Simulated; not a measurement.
# Single-point calculation, with input and output: C₃H₄AlF (charge +3)

C₃H₄AlF, charge +3, multiplicity 2, computed with UKS BHLYP/STO-3G.

Some settings of this run were made unusual or wrong on purpose. The geometry comes from this level: PBE0-D4/def2-TZVP. Figures and captions count atoms from 1; the log counts them from 0 in places.

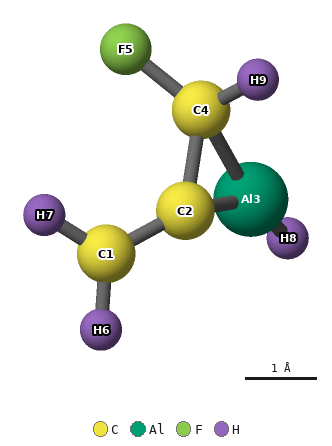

The structure (ball-and-stick view, seen at a tilt; atoms are numbered from 1 in the order of the input). Sticks mark near contacts. Bond lengths as drawn: Al–C 1.89 to 1.96 Å, Al–H 1.58 Å, C–C 1.34 to 1.49 Å, C–F 1.38 Å and C–H 1.08 to 1.10 Å.

Input file
```yaml
crystal:
  periodic: [false, false, false]
  atoms:
    - {symbol: C, position_ang: [0.616210, 0.856988, 1.130275]}
    - {symbol: C, position_ang: [0.418581, -0.182119, 0.314771]}
    - {symbol: Al, position_ang: [-1.073008, -1.268302, -0.078856]}
    - {symbol: C, position_ang: [0.164999, -0.186567, -1.152641]}
    - {symbol: F, position_ang: [0.056198, 1.016045, -1.817832]}
    - {symbol: H, position_ang: [0.585443, 0.739739, 2.208465]}
    - {symbol: H, position_ang: [0.827535, 1.856123, 0.752398]}
    - {symbol: H, position_ang: [-2.382299, -2.051617, 0.314940]}
    - {symbol: H, position_ang: [0.874941, -0.826391, -1.688719]}
basis:
  gaussian: {orbitals: STO-3G}
total_charge: 3
magnetization: {spin_polarized: true, initial_magnetization: 1}
hamiltonian: {xc: {name: BHLYP}}
output: {forces: true}
```

Launched with:
```bash
dft run in.yaml --threads 2 --pin off --events-out ev --progress --plain --max-ram 4352MiB
```

Output
```
Functional definition: BHLYP
  name "BHLYP"
  cite "Becke, J. Chem. Phys. 98, 1372 (1993) doi:10.1063/1.464304"
  cite "Becke, Phys. Rev. A 38, 3098 (1988) doi:10.1103/PhysRevA.38.3098"
  cite "Lee, Yang & Parr, Phys. Rev. B 37, 785 (1988) doi:10.1103/PhysRevB.37.785"
  parameter a = 0.5
  exchange = (1 - a)*b88_x + a*exact_x
  correlation = lyp_c
430 factors; integrals over basis functions are off by at most 6.7e-5 eV
mean field evaluation 1: about -12256.8665 eV, gradient 3.6e1 eV
mean field evaluation 2: about -11928.8348 eV, gradient 1.7e2 eV
mean field evaluation 4: about -12267.7578 eV, gradient 5.0e1 eV
mean field evaluation 8: about -12285.7973 eV, gradient 1.2e0 eV
mean field evaluation 16: about -12285.9539 eV, gradient 2.6e-1 eV
mean field evaluation 32: about -12285.9570 eV, gradient 4.2e-5 eV
mean field -12285.95701211 eV, -451.5005924744 hartree, gradient 4.2e-5 eV, S^2 1.212539; 6 other end points of the search recorded, 0 dependent functions left out
the calculation of the forces begins
reference -12285.95714634 eV, -451.5005974072 hartree; 21, 20 occupied and 12, 13 virtual orbitals, 430 factors
Total energy: -12285.95714634 eV, -451.5005974072 hartree
Atom 0 at     0.616210     0.856988     1.130275 Å, force     0.767996     2.401156     3.102226 eV/Å
Atom 1 at     0.418581    -0.182119     0.314771 Å, force     0.126763    -0.712170    -4.367161 eV/Å
Atom 2 at    -1.073008    -1.268302    -0.078856 Å, force    -6.518539    -5.348739     1.521474 eV/Å
Atom 3 at     0.164999    -0.186567    -1.152641 Å, force     4.899699     5.459309    -1.189758 eV/Å
Atom 4 at     0.056198     1.016045    -1.817832 Å, force    -0.648885    -1.843590     1.164282 eV/Å
Atom 5 at     0.585443     0.739739     2.208465 Å, force     0.512214    -0.013422     2.327630 eV/Å
Atom 6 at     0.827535     1.856123     0.752398 Å, force     0.216895     2.140102    -0.570940 eV/Å
Atom 7 at    -2.382299    -2.051617     0.314940 Å, force     0.588124     0.245891    -0.266552 eV/Å
Atom 8 at     0.874941    -0.826391    -1.688719 Å, force     0.055733    -2.328538    -1.721203 eV/Å
Dipole moment:    -0.254400    -0.607863     0.748851 e Å
```

Outcome

```tsv
quantity	value
outcome	converged
total energy	−12285.9571 eV
⟨S²⟩	1.213
SCF solution under orbital rotations	stable
largest force (length of the vector)	8.568 eV/Å
hardware	2 threads of AMD EPYC, 23 GiB of memory available, shared host
wall time	2.7 s (CPU time 5.1 s)
peak memory	0.4 GiB
```

What went wrong

The input was spoiled on purpose: charge. The program still converged, but the numbers can't be taken as results for the intended system. ⟨S²⟩ is 1.21 against 0.75 for a pure state: the solution is spin-contaminated.
